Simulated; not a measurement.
# Magnetic order in a calculation of EuCuSn

EuCuSn, monoclinic, space group C2/m (No. 12). Collinear spins, LDA+U. Arrows show the moments; their direction in space is only a way to draw them. Other atoms are drawn small. Thin lines mark a cell that repeats in the calculation.

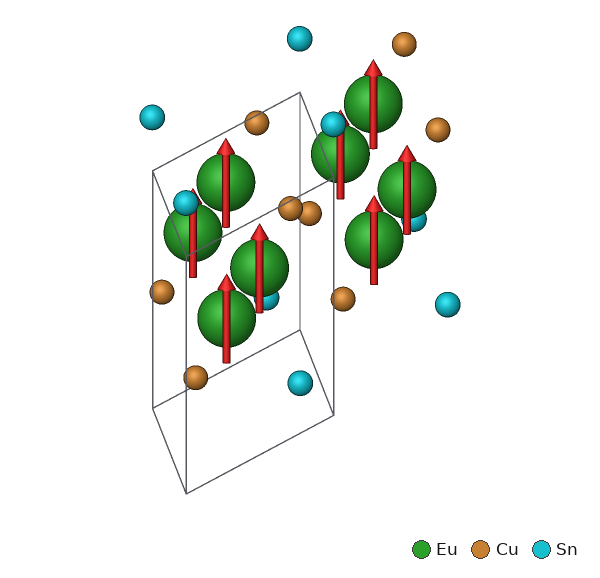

The Eu atoms carry 6.88 μB each, as the program attributes them to the atoms. All Eu moments point the same way: the order is ferromagnetic. One run doesn't tell whether another order has a lower energy.

Run time: 7.1 min on 4 threads of Arm Neoverse V2, shared host (SCF and magnetic anisotropy, from a saved state, LDA+U, spin-polarised, EuCuSn, 6 atoms, k-mesh 10×10×8, cutoff 420 eV). The earlier runs whose files it reads are not counted.
